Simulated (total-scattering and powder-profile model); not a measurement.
# Preferred orientation in the powder pattern of BN

BN, trigonal, space group R3m (No. 160), with a = 2.502 Å and c = 10.119 Å (computed by DFT). The lines were simulated for X-rays of 0.6887 Å, once for crystallites that point in all directions alike and once for a sample with a preferred orientation. Lines that stand closer than their width are drawn as one, and each pattern is scaled to its own strongest.

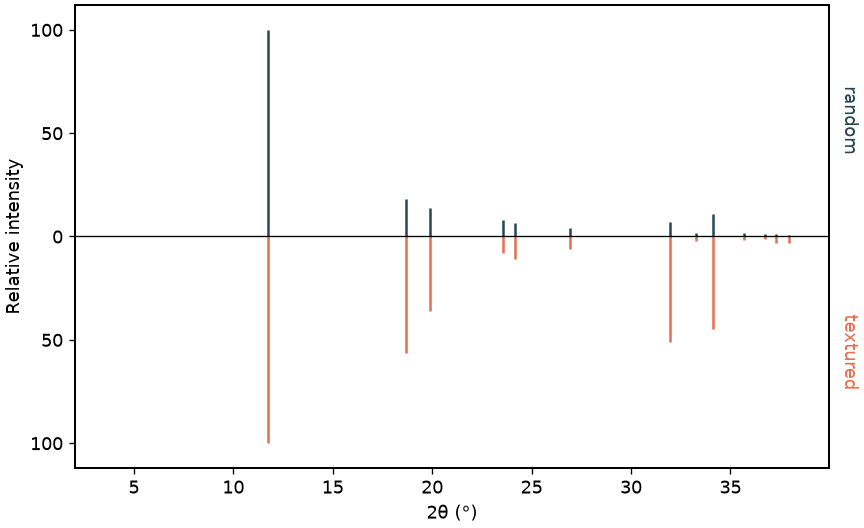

(110) at 32.0° changes most, from 7 % to 51 % of the strongest peak. The texture follows the March–Dollase function with parameter 0.5, under 1: crystallites lie mostly with (111) planes (on hexagonal axes) parallel to the sample's surface, as plates do, and reflections of planes near to them gain. All lines stay in place. Only the intensities mislead, for instance when they are used to find atomic positions or phase fractions.
